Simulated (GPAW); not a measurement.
# X-ray absorption near the Ag L₃ edge of TiAg

TiAg, tetragonal, space group P4/mmm (No. 123); a = 2.902 Å and c = 4.077 Å. The nearest neighbours of the Ag atom in question are eight Ti at 2.89 Å and four Ag at 2.90 Å. GPAW gave the spectrum, with PBE and dipole transitions into the empty bands. One of the 16 atoms of the repeated cell carries a core hole, and the excited electron sits in the lowest empty state. Each line is drawn as a Gaussian of 2.4 eV full width that widens to 3.5 eV at 25 eV.

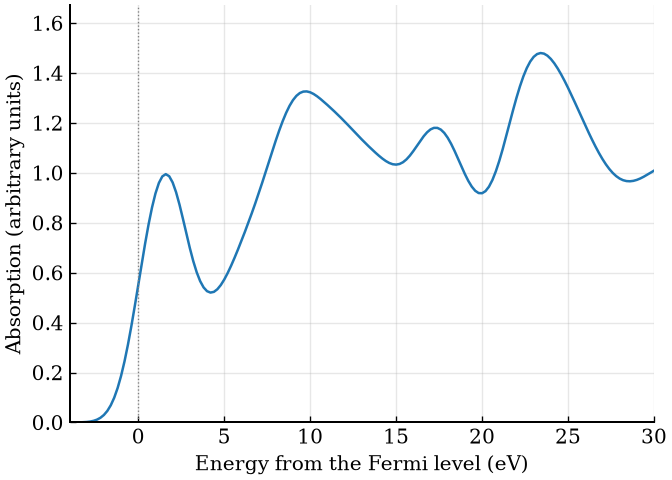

## Exercises

1. Count the maxima from 0 to 30 eV.
2. Where does the second highest maximum lie, and how high is it beside the highest?
3. Which states does this edge probe?

## Answers

1. Four: at 1.6, 9.7, 17.3 and 23.4 eV.
2. At 9.7 eV, with 90 % of the height.
3. An L₃ edge shows transitions from the 2p level into empty d and, weakly, s states on the absorbing atom.

The L₂ edge, which follows at higher energy, isn't included. Only 7.1 Å part a hole from its images, so a larger cell could change the shape somewhat.

Values given without a source come from calculations.

Run times and hardware (GPAW, PBE, TiAg, cutoff 430 eV), all on 4 MPI ranks of Arm Neoverse N1, shared host:

| run | atoms | k-mesh | spectrum's k-mesh | empty bands | core hole | wall time |
| --- | --- | --- | --- | --- | --- | --- |
| SCF | 2 | 9×9×6 | – | – | – | 14 s |
| core-level spectrum | 16 | 4×4×4 | 5×5×5 | 206 | XCH | 17 min |
